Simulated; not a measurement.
**BClH8Si3: one molecule under many settings**

How do the results and run time of BClH8Si3 respond when the settings are drawn wide?

Method: the settings change from run to run; program: unnamed code, Gaussian basis.

### Step 1. The molecule

An earlier PBE0-D4 in a triple-zeta def2 set relaxation fixed the geometry.

SMILES `B[SiH2][SiH2][SiH2]Cl`, 13 atoms, charge 0, spin multiplicity 1.

Atoms are counted from 1 here; the program's logs count them from 0.

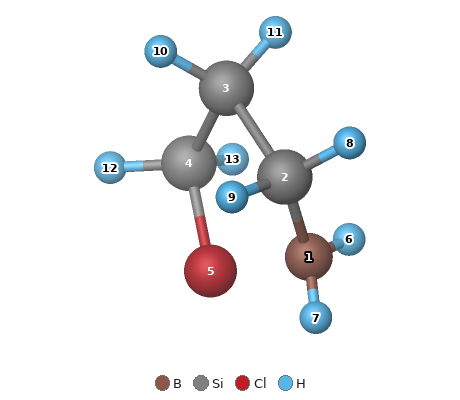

The structure; boron brown, silicon grey, chlorine red, hydrogen blue; atoms are numbered from 1 in the order of the file.

As a file:

```csv
atom,x (Å),y (Å),z (Å)
B1,-1.25008,1.33043,0.42671
Si2,-1.11940,-0.57264,1.08216
Si3,0.49737,-1.53807,-0.32031
Si4,1.58527,0.42270,-0.99762
Cl5,0.75777,1.91894,0.29267
H6,-1.60797,1.45472,-0.71317
H7,-1.63142,2.16584,1.19735
H8,-2.38224,-1.35498,0.95303
H9,-0.61233,-0.74281,2.47486
H10,1.51318,-2.44145,0.28494
H11,-0.03310,-2.16985,-1.55924
H12,3.04070,0.57032,-0.75024
H13,1.26267,0.92225,-2.35636
```

### Step 2. SVWN5/def2-TZVPP

in.yaml

```yaml
crystal:
  periodic: [false, false, false]
  atoms:
    - {symbol: B, position_ang: [-1.250077, 1.330427, 0.426708]}
    - {symbol: Si, position_ang: [-1.119405, -0.572639, 1.082163]}
    - {symbol: Si, position_ang: [0.497368, -1.538065, -0.320308]}
    - {symbol: Si, position_ang: [1.585268, 0.422697, -0.997616]}
    - {symbol: Cl, position_ang: [0.757765, 1.918944, 0.292674]}
    - {symbol: H, position_ang: [-1.607969, 1.454723, -0.713171]}
    - {symbol: H, position_ang: [-1.631422, 2.165841, 1.197352]}
    - {symbol: H, position_ang: [-2.382244, -1.354981, 0.953035]}
    - {symbol: H, position_ang: [-0.612328, -0.742811, 2.474864]}
    - {symbol: H, position_ang: [1.513178, -2.441452, 0.284944]}
    - {symbol: H, position_ang: [-0.033101, -2.169854, -1.559243]}
    - {symbol: H, position_ang: [3.040703, 0.570319, -0.750240]}
    - {symbol: H, position_ang: [1.262667, 0.922250, -2.356361]}
basis:
  gaussian: {orbitals: def2-TZVPP}
hamiltonian: {xc: {name: SVWN5}}
output: {forces: true}
```

Started as:

```sh
> dft run in.yaml --threads 4 --pin off --events-out ev --progress --plain --max-ram 10444MiB
```

Output:

```text
Functional definition: SVWN5
  name "SVWN5"
  cite "Dirac, Proc. Camb. Phil. Soc. 26, 376 (1930) doi:10.1017/S0305004100016108"
  cite "Slater, Phys. Rev. 81, 385 (1951) doi:10.1103/PhysRev.81.385"
  cite "Vosko, Wilk & Nusair, Can. J. Phys. 58, 1200 (1980) doi:10.1139/p80-159"
  exchange = slater_x
  correlation = vwn5_c
1799 factors; their error is unknown
mean field evaluation 1: about -36813.2795 eV, gradient 4.5e1 eV
mean field evaluation 2: about -36801.3641 eV, gradient 7.1e1 eV
mean field evaluation 4: about -36819.9238 eV, gradient 6.5e0 eV
mean field evaluation 8: about -36820.0475 eV, gradient 1.6e-1 eV
mean field evaluation 16: about -36819.9897 eV, gradient 3.3e-4 eV
mean field -36819.98973268 eV, -1353.1096651905 hartree, gradient 7.0e-5 eV, S^2 0.000000; 0 other end points of the search recorded, 0 dependent functions left out
the calculation of the forces begins
reference -36819.98978510 eV, -1353.1096671171 hartree; 36, 36 occupied and 275, 275 virtual orbitals, 1799 factors
Total energy: -36819.98978510 eV, -1353.1096671171 hartree
Atom 0 at    -1.250077     1.330427     0.426708 Å, force     0.465957    -0.248322     0.049051 eV/Å
Atom 1 at    -1.119405    -0.572639     1.082163 Å, force     0.166947     0.321832    -0.277325 eV/Å
Atom 2 at     0.497368    -1.538065    -0.320308 Å, force    -0.099833     0.349851     0.131942 eV/Å
Atom 3 at     1.585268     0.422697    -0.997616 Å, force    -0.257713    -0.219525     0.217673 eV/Å
Atom 4 at     0.757765     1.918944     0.292674 Å, force    -0.330150    -0.171567    -0.015497 eV/Å
Atom 5 at    -1.607969     1.454723    -0.713171 Å, force    -0.035997     0.006819    -0.140602 eV/Å
Atom 6 at    -1.631422     2.165841     1.197352 Å, force    -0.033039     0.103319     0.113321 eV/Å
Atom 7 at    -2.382244    -1.354981     0.953035 Å, force    -0.105887    -0.090188    -0.024880 eV/Å
Atom 8 at    -0.612328    -0.742811     2.474864 Å, force     0.057470    -0.032839     0.124233 eV/Å
Atom 9 at     1.513178    -2.441452     0.284944 Å, force     0.110317    -0.081424     0.052104 eV/Å
Atom 10 at    -0.033101    -2.169854    -1.559243 Å, force    -0.047182    -0.049887    -0.126903 eV/Å
Atom 11 at     3.040703     0.570319    -0.750240 Å, force     0.157288     0.038928     0.041943 eV/Å
Atom 12 at     1.262667     0.922250    -2.356361 Å, force    -0.048178     0.073003    -0.145061 eV/Å
Dipole moment:     0.446819    -0.114424    -0.214920 e Å
```

Wall time 3 s (4 threads of Intel Xeon Platinum 8259CL at 2.50GHz, shared host).

Largest force 0.530 eV/Å, dipole 2.44 D.

### Step 3. PBE-QIDH/cc-pVTZ

Set apart from the defaults: the search for lower states set to light.

Edit in.yaml of step 2 so:

```diff
@@ -17,4 +17,5 @@
 basis:
-  gaussian: {orbitals: def2-TZVPP}
-hamiltonian: {xc: {name: SVWN5}}
+  gaussian: {orbitals: cc-pVTZ}
+hamiltonian: {xc: {name: PBE-QIDH}}
+scf: {lower_state_search: light}
 output: {forces: true}
```

The command is unchanged.

Output:

```text
Functional definition: PBE-QIDH
  name "PBE-QIDH"
  cite "Brémond, Sancho-García, Pérez-Jiménez & Adamo, J. Chem. Phys. 141, 031101 (2014) doi:10.1063/1.4890314"
  cite "Perdew, Burke & Ernzerhof, Phys. Rev. Lett. 77, 3865 (1996) doi:10.1103/PhysRevLett.77.3865"
  parameter a = 3^(-1/3)
  parameter c = 1/3
  exchange = (1 - a)*pbe_x + a*exact_x
  correlation = (1 - c)*pbe_c + c*(mp2_os + mp2_ss)
1595 factors; integrals over basis functions are off by at most 9.7e-4 eV
mean field evaluation 1: about -36930.8143 eV, gradient 1.9e1 eV
mean field evaluation 2: about -36931.1120 eV, gradient 2.0e1 eV
mean field evaluation 4: about -36932.7047 eV, gradient 2.6e0 eV
mean field evaluation 8: about -36932.7335 eV, gradient 1.3e-1 eV
mean field evaluation 16: about -36932.7336 eV, gradient 6.2e-5 eV
mean field -36932.73358914 eV, -1357.2529254949 hartree, gradient 4.3e-6 eV, S^2 0.000000; 0 other end points of the search recorded, 0 dependent functions left out
21 core orbitals not correlated: weight in the atoms' cores, before any rotation towards them, 1.000 or more for the frozen orbitals, at most 0.000 for the correlated occupied ones
reference -36932.73360552 eV, -1357.2529260971 hartree; 15, 15 occupied and 242, 242 virtual orbitals, 1595 factors
second order -21.21259822 eV of doubles, -0.00000000 eV of singles
the calculation of the forces begins
Total energy: -36939.80447160 eV, -1357.5127756324 hartree
Atom 0 at    -1.250077     1.330427     0.426708 Å, force    -0.135796     0.126072    -0.027740 eV/Å
Atom 1 at    -1.119405    -0.572639     1.082163 Å, force    -0.046294    -0.107640     0.090947 eV/Å
Atom 2 at     0.497368    -1.538065    -0.320308 Å, force     0.038554    -0.095075    -0.052608 eV/Å
Atom 3 at     1.585268     0.422697    -0.997616 Å, force     0.092019     0.093043    -0.080129 eV/Å
Atom 4 at     0.757765     1.918944     0.292674 Å, force     0.039290    -0.022439    -0.016712 eV/Å
Atom 5 at    -1.607969     1.454723    -0.713171 Å, force     0.055001    -0.011797     0.119615 eV/Å
Atom 6 at    -1.631422     2.165841     1.197352 Å, force     0.046516    -0.095444    -0.095561 eV/Å
Atom 7 at    -2.382244    -1.354981     0.953035 Å, force     0.078624     0.053820     0.012475 eV/Å
Atom 8 at    -0.612328    -0.742811     2.474864 Å, force    -0.033521     0.021882    -0.083920 eV/Å
Atom 9 at     1.513178    -2.441452     0.284944 Å, force    -0.071529     0.058822    -0.035097 eV/Å
Atom 10 at    -0.033101    -2.169854    -1.559243 Å, force     0.031039     0.037236     0.081003 eV/Å
Atom 11 at     3.040703     0.570319    -0.750240 Å, force    -0.116719    -0.017651    -0.019379 eV/Å
Atom 12 at     1.262667     0.922250    -2.356361 Å, force     0.022816    -0.040829     0.107107 eV/Å
Dipole moment:     0.465191    -0.141476    -0.233502 e Å
```

It took 19 s on 4 threads of Intel Xeon Platinum 8259CL at 2.50GHz, shared host; peak memory 0.98 GiB.

Largest force 0.187 eV/Å, dipole 2.59 D.

### Step 4. BLYP/aug-pcseg-2

Options: unrestricted orbitals.

Edit in.yaml of step 3 so:

```diff
@@ -17,5 +17,4 @@
 basis:
-  gaussian: {orbitals: cc-pVTZ}
-hamiltonian: {xc: {name: PBE-QIDH}}
-scf: {lower_state_search: light}
-output: {forces: true}
+  gaussian: {orbitals: aug-pcseg-2}
+magnetization: {spin_polarized: true, initial_magnetization: 0}
+hamiltonian: {xc: {name: BLYP}}
```

Launched as before.

Output:

```text
Functional definition: BLYP
  name "BLYP"
  cite "Becke, Phys. Rev. A 38, 3098 (1988) doi:10.1103/PhysRevA.38.3098"
  cite "Lee, Yang & Parr, Phys. Rev. B 37, 785 (1988) doi:10.1103/PhysRevB.37.785"
  parameter beta = 0.0042
  parameter a = 0.04918
  parameter b = 0.132
  parameter c = 0.2533
  parameter d = 0.349
  exchange = b88_x(beta = beta)
  correlation = lyp_c(a = a, b = b, c = c, d = d)
2009 factors; their error is unknown
mean field evaluation 1: about -36955.5135 eV, gradient 3.4e1 eV
mean field evaluation 2: about -36937.5808 eV, gradient 5.7e1 eV
mean field evaluation 4: about -36963.3840 eV, gradient 5.9e0 eV
mean field evaluation 8: about -36963.6038 eV, gradient 1.2e-1 eV
mean field evaluation 16: about -36963.5616 eV, gradient 3.7e-4 eV
mean field -36963.56158184 eV, -1358.3858333307 hartree, gradient 1.8e-5 eV, S^2 0.000000; 0 other end points of the search recorded, 0 dependent functions left out
reference -36963.56213720 eV, -1358.3858537398 hartree; 36, 36 occupied and 394, 394 virtual orbitals, 2009 factors
Total energy: -36963.56213720 eV, -1358.3858537398 hartree
```

Run time: 14 s. Hardware: 4 threads of Intel Xeon Platinum 8259CL at 2.50GHz, shared host; peak memory 1.2 GiB.

⟨S²⟩ 0.000.

### Step 5. wB97X-V/def2-TZVPD

Options: charge +1, multiplicity 2, atoms shaken by 0.08 Å.

in.yaml

```yaml
crystal:
  periodic: [false, false, false]
  atoms:
    - {symbol: B, position_ang: [-1.344665, 1.288231, 0.463859]}
    - {symbol: Si, position_ang: [-1.190958, -0.632609, 1.082881]}
    - {symbol: Si, position_ang: [0.404826, -1.589904, -0.255703]}
    - {symbol: Si, position_ang: [1.536433, 0.409749, -1.011680]}
    - {symbol: Cl, position_ang: [0.735177, 1.932862, 0.259863]}
    - {symbol: H, position_ang: [-1.616483, 1.547480, -0.551016]}
    - {symbol: H, position_ang: [-1.694081, 2.184690, 1.251296]}
    - {symbol: H, position_ang: [-2.252726, -1.373362, 0.986921]}
    - {symbol: H, position_ang: [-0.406554, -0.669581, 2.476172]}
    - {symbol: H, position_ang: [1.581386, -2.314510, 0.112244]}
    - {symbol: H, position_ang: [-0.006659, -2.070545, -1.534090]}
    - {symbol: H, position_ang: [3.091514, 0.531225, -0.819548]}
    - {symbol: H, position_ang: [1.168150, 0.789135, -2.326041]}
basis:
  gaussian: {orbitals: def2-TZVPD}
total_charge: 1
magnetization: {spin_polarized: true, initial_magnetization: 1}
hamiltonian: {xc: {name: wB97X-V}}
```

Launched as before.

Output:

```text
Functional definition: wB97X-V
  name "wB97X-V"
  cite "Mardirossian & Head-Gordon, Phys. Chem. Chem. Phys. 16, 9904 (2014) doi:10.1039/C3CP54374A"
  cite "Becke, J. Chem. Phys. 107, 8554 (1997) doi:10.1063/1.475007"
  cite "Vydrov & Van Voorhis, J. Chem. Phys. 133, 244103 (2010) doi:10.1063/1.3521275"
  parameter omega = 0.3/bohr
  parameter cx = 0.167
  parameter cx1 = 0.603
  parameter cx2 = 1.194
  parameter css0 = 0.556
  parameter css1 = -0.257
  parameter cos0 = 1.219
  parameter cos1 = -1.850
  parameter b = 6.0
  parameter c = 0.01
  exchange = spin_sum(e_x_unif_sr(omega)*poly(b97_u_x, 1 - cx, cx1, cx2)) + cx*exact_x_sr(omega) + exact_x_lr(omega)
  correlation = spin_sum(e_c_pw_same_spin*poly(b97_u_same, css0, css1))
      + integral(e_c_pw_opposite_spin*poly(b97_u_opposite, cos0, cos1)) + vv10(b, c)
1714 factors; their error is unknown
611 factors; integrals over basis functions are off by at most 2.4e-5 eV
mean field evaluation 1: about -36944.6810 eV, gradient 1.9e1 eV
mean field evaluation 2: about -36946.4162 eV, gradient 1.3e1 eV
mean field evaluation 4: about -36947.3648 eV, gradient 7.4e-1 eV
mean field evaluation 8: about -36947.3879 eV, gradient 1.2e-1 eV
mean field evaluation 16: about -36947.4065 eV, gradient 9.4e-3 eV
mean field evaluation 32: about -36947.4065 eV, gradient 2.4e-5 eV
mean field -36947.40648411 eV, -1357.7921444393 hartree, gradient 2.4e-5 eV, S^2 0.760362; 4 other end points of the search recorded, 0 dependent functions left out
reference -36947.40648099 eV, -1357.7921443247 hartree; 36, 35 occupied and 248, 249 virtual orbitals, 1714 factors
Total energy: -36947.40648099 eV, -1357.7921443247 hartree
```

It took 80 s on 4 threads of Intel Xeon Platinum 8259CL at 2.50GHz, shared host; peak memory 2.6 GiB.

⟨S²⟩ 0.760.

### Step 6. B3LYP5/6-31++G**

Set apart from the defaults: multiplicity 3, coordinates scaled by 0.92, relativity set to none, the search for lower states set to off.

in.yaml

```yaml
crystal:
  periodic: [false, false, false]
  atoms:
    - {symbol: B, position_ang: [-1.150071, 1.223993, 0.392571]}
    - {symbol: Si, position_ang: [-1.029853, -0.526828, 0.995590]}
    - {symbol: Si, position_ang: [0.457579, -1.415020, -0.294684]}
    - {symbol: Si, position_ang: [1.458447, 0.388881, -0.917807]}
    - {symbol: Cl, position_ang: [0.697144, 1.765429, 0.269260]}
    - {symbol: H, position_ang: [-1.479332, 1.338345, -0.656117]}
    - {symbol: H, position_ang: [-1.500908, 1.992573, 1.101564]}
    - {symbol: H, position_ang: [-2.191665, -1.246582, 0.876792]}
    - {symbol: H, position_ang: [-0.563342, -0.683386, 2.276875]}
    - {symbol: H, position_ang: [1.392124, -2.246136, 0.262149]}
    - {symbol: H, position_ang: [-0.030453, -1.996265, -1.434503]}
    - {symbol: H, position_ang: [2.797447, 0.524693, -0.690221]}
    - {symbol: H, position_ang: [1.161653, 0.848470, -2.167852]}
basis:
  gaussian: {orbitals: "6-31++G**"}
magnetization: {spin_polarized: true, initial_magnetization: 2}
hamiltonian: {xc: {name: B3LYP5}, pseudopotentials: {relativity: none}}
scf: {lower_state_search: off}
output: {forces: true}
```

Same command.

Output:

```text
Functional definition: B3LYP5
  name "B3LYP5"
  cite "Stephens, Devlin, Chabalowski & Frisch, J. Phys. Chem. 98, 11623 (1994) doi:10.1021/j100096a001"
  cite "Becke, Phys. Rev. A 38, 3098 (1988) doi:10.1103/PhysRevA.38.3098"
  cite "Lee, Yang & Parr, Phys. Rev. B 37, 785 (1988) doi:10.1103/PhysRevB.37.785"
  cite "Vosko, Wilk & Nusair, Can. J. Phys. 58, 1200 (1980) doi:10.1139/p80-159"
  parameter a0 = 0.2
  parameter ax = 0.72
  parameter ac = 0.81
  exchange = (1 - a0 - ax)*slater_x + ax*b88_x + a0*exact_x
  correlation = (1 - ac)*vwn5_c + ac*lyp_c
these checks for a lower state are left out or cut short: stability, starts, cluster_reference, orbital_swaps, neighbouring_geometries, increment
1381 factors; integrals over basis functions are off by at most 1.3e-3 eV
mean field evaluation 1: about -36935.6207 eV, gradient 3.9e1 eV
mean field evaluation 2: about -36912.7302 eV, gradient 6.7e1 eV
mean field evaluation 4: about -36945.3265 eV, gradient 1.6e1 eV
mean field evaluation 8: about -36947.4957 eV, gradient 6.2e-1 eV
mean field evaluation 16: about -36947.7266 eV, gradient 2.8e-2 eV
mean field evaluation 32: about -36947.7266 eV, gradient 6.5e-5 eV
mean field -36947.72662009 eV, -1357.8039092196 hartree, gradient 3.7e-6 eV, S^2 2.004126; 0 other end points of the search recorded, 0 dependent functions left out
the calculation of the forces begins
reference -36947.72697160 eV, -1357.8039221375 hartree; 37, 35 occupied and 122, 124 virtual orbitals, 1381 factors
Total energy: -36947.72697160 eV, -1357.8039221375 hartree
Atom 0 at    -1.150071     1.223993     0.392571 Å, force     1.480931     1.514270    -1.018871 eV/Å
Atom 1 at    -1.029853    -0.526828     0.995590 Å, force    -1.538196    -0.271438     1.513762 eV/Å
Atom 2 at     0.457579    -1.415020    -0.294684 Å, force     1.443561    -0.763368    -1.219175 eV/Å
Atom 3 at     1.458447     0.388881    -0.917807 Å, force     2.126747    -2.519144    -2.301444 eV/Å
Atom 4 at     0.697144     1.765429     0.269260 Å, force    -0.866537     4.309043     3.220598 eV/Å
Atom 5 at    -1.479332     1.338345    -0.656117 Å, force    -1.197292    -0.036556    -2.532919 eV/Å
Atom 6 at    -1.500908     1.992573     1.101564 Å, force    -1.455112     1.514432     2.170989 eV/Å
Atom 7 at    -2.191665    -1.246582     0.876792 Å, force    -2.687683    -1.461917    -0.122351 eV/Å
Atom 8 at    -0.563342    -0.683386     2.276875 Å, force     1.059139    -0.416379     2.561460 eV/Å
Atom 9 at     1.392124    -2.246136     0.262149 Å, force     1.621591    -1.767699     1.630621 eV/Å
Atom 10 at    -0.030453    -1.996265    -1.434503 Å, force    -1.630810    -1.279988    -2.155164 eV/Å
Atom 11 at     2.797447     0.524693    -0.690221 Å, force     2.777517     0.259905     0.867669 eV/Å
Atom 12 at     1.161653     0.848470    -2.167852 Å, force    -1.133855     0.918837    -2.615176 eV/Å
Dipole moment:    -0.184391    -0.195915     0.213297 e Å
Checks for a lower state left out: stability, starts, cluster_reference, orbital_swaps, neighbouring_geometries, increment
```

It took 7 s on 4 threads of Intel Xeon Platinum 8259CL at 2.50GHz, shared host.

Largest force 5.449 eV/Å, dipole 1.65 D, ⟨S²⟩ 2.004.

### Step 7. revPBE0/def2-TZVP

Set apart from the defaults: a grid of angular degree 11, D3(BJ) dispersion.

in.yaml

```yaml
crystal:
  periodic: [false, false, false]
  atoms:
    - {symbol: B, position_ang: [-1.250077, 1.330427, 0.426708]}
    - {symbol: Si, position_ang: [-1.119405, -0.572639, 1.082163]}
    - {symbol: Si, position_ang: [0.497368, -1.538065, -0.320308]}
    - {symbol: Si, position_ang: [1.585268, 0.422697, -0.997616]}
    - {symbol: Cl, position_ang: [0.757765, 1.918944, 0.292674]}
    - {symbol: H, position_ang: [-1.607969, 1.454723, -0.713171]}
    - {symbol: H, position_ang: [-1.631422, 2.165841, 1.197352]}
    - {symbol: H, position_ang: [-2.382244, -1.354981, 0.953035]}
    - {symbol: H, position_ang: [-0.612328, -0.742811, 2.474864]}
    - {symbol: H, position_ang: [1.513178, -2.441452, 0.284944]}
    - {symbol: H, position_ang: [-0.033101, -2.169854, -1.559243]}
    - {symbol: H, position_ang: [3.040703, 0.570319, -0.750240]}
    - {symbol: H, position_ang: [1.262667, 0.922250, -2.356361]}
basis:
  gaussian: {orbitals: def2-TZVP, final_grid: {core_spheres: 5, valence_spheres: 4, degree: 11}}
hamiltonian: {xc: {name: revPBE0}, dispersion: d3bj}
```

Same command.

Output:

```text
Functional definition: revPBE0
  name "revPBE0"
  cite "Zhang & Yang, Phys. Rev. Lett. 80, 890 (1998) doi:10.1103/PhysRevLett.80.890"
  cite "Adamo & Barone, J. Chem. Phys. 110, 6158 (1999) doi:10.1063/1.478522"
  cite "Perdew, Burke & Ernzerhof, Phys. Rev. Lett. 77, 3865 (1996) doi:10.1103/PhysRevLett.77.3865"
  parameter a = 0.25
  parameter kappa = 1.245
  parameter beta = 0.06672455060314922
  exchange = (1 - a)*pbe_x(kappa = kappa, mu = beta*pi^2/3) + a*exact_x
  correlation = pbe_c(beta = beta)
1593 factors; their error is unknown
mean field evaluation 1: about -36954.4951 eV, gradient 2.8e1 eV
mean field evaluation 2: about -36954.2246 eV, gradient 3.0e1 eV
mean field evaluation 4: about -36957.1812 eV, gradient 1.1e0 eV
mean field evaluation 8: about -36957.3089 eV, gradient 5.2e-2 eV
mean field evaluation 16: about -36957.3089 eV, gradient 3.0e-5 eV
mean field -36957.30889577 eV, -1358.1560513559 hartree, gradient 3.6e-5 eV, S^2 0.000000; 0 other end points of the search recorded, 0 dependent functions left out
reference -36957.30895904 eV, -1358.1560536808 hartree; 36, 36 occupied and 191, 191 virtual orbitals, 1593 factors
Total energy: -36958.18856251 eV, -1358.1883785124 hartree
```

It took 2.4 s on 4 threads of Intel Xeon Platinum 8259CL at 2.50GHz, shared host.

### Step 8. r2SCANh/cc-pVTZ-DK

Options: atoms shaken by 0.08 Å, density fitting with def2-universal-jkfit, a grid of angular degree 23, D4 dispersion, high accuracy, the search for lower states set to full.

in.yaml

```yaml
crystal:
  periodic: [false, false, false]
  atoms:
    - {symbol: B, position_ang: [-1.230879, 1.402161, 0.514870]}
    - {symbol: Si, position_ang: [-1.118007, -0.540936, 1.252483]}
    - {symbol: Si, position_ang: [0.521662, -1.454286, -0.254114]}
    - {symbol: Si, position_ang: [1.615159, 0.470097, -0.983970]}
    - {symbol: Cl, position_ang: [0.790401, 1.892407, 0.301020]}
    - {symbol: H, position_ang: [-1.748966, 1.519427, -0.663343]}
    - {symbol: H, position_ang: [-1.701753, 2.203897, 1.215612]}
    - {symbol: H, position_ang: [-2.310619, -1.304909, 1.076472]}
    - {symbol: H, position_ang: [-0.531521, -0.694582, 2.481496]}
    - {symbol: H, position_ang: [1.480098, -2.387968, 0.222981]}
    - {symbol: H, position_ang: [-0.098908, -2.117327, -1.584916]}
    - {symbol: H, position_ang: [3.134462, 0.621283, -0.807653]}
    - {symbol: H, position_ang: [1.277813, 0.964143, -2.272927]}
basis:
  gaussian: {orbitals: cc-pVTZ-DK, fitting: {mean_field: def2-universal-jkfit}, final_grid: {core_spheres: 8, valence_spheres: 7, degree: 23}}
hamiltonian: {xc: {name: r2SCANh}, dispersion: d4}
accuracy: high
scf: {lower_state_search: full}
```

Launched as before.

Output:

```text
Functional definition: r2SCANh
  name "r2SCANh"
  cite "Bursch, Neugebauer, Ehlert & Grimme, J. Chem. Phys. 156, 134105 (2022) doi:10.1063/5.0086040"
  cite "Furness, Kaplan, Ning, Perdew & Sun, J. Phys. Chem. Lett. 11, 8208 (2020) doi:10.1021/acs.jpclett.0c02405"
  cite "Furness, Kaplan, Ning, Perdew & Sun, J. Phys. Chem. Lett. 11, 9248 (2020) doi:10.1021/acs.jpclett.0c03077"
  parent r2scan
  parameter a = 0.1
  parameter k0 = 0.174
  parameter k1 = 0.065
  parameter a1 = 4.9479
  exchange = (1 - a)*r2scan_x(k0 = k0, k1 = k1, a1 = a1) + a*exact_x
  correlation = r2scan_c
731 factors; integrals over basis functions are off by at most 1.1e0 eV
mean field evaluation 1: about -37045.1317 eV, gradient 3.0e1 eV
mean field evaluation 2: about -37045.1303 eV, gradient 3.0e1 eV
mean field evaluation 4: about -37048.0214 eV, gradient 5.2e0 eV
mean field evaluation 8: about -37048.1031 eV, gradient 1.2e-1 eV
mean field evaluation 16: about -37048.1032 eV, gradient 1.2e-5 eV
mean field -37048.10316052 eV, -1361.4926790430 hartree, gradient 7.7e-8 eV, S^2 0.000000; 0 other end points of the search recorded, 0 dependent functions left out
reference -37048.10316173 eV, -1361.4926790872 hartree; 36, 36 occupied and 242, 242 virtual orbitals, 731 factors
Total energy: -37048.21476943 eV, -1361.4967805946 hartree
Relativity: scalar
```

Wall time 4.6 s (4 threads of Intel Xeon Platinum 8259CL at 2.50GHz, shared host).

(Part 1 of 2 ends here.)
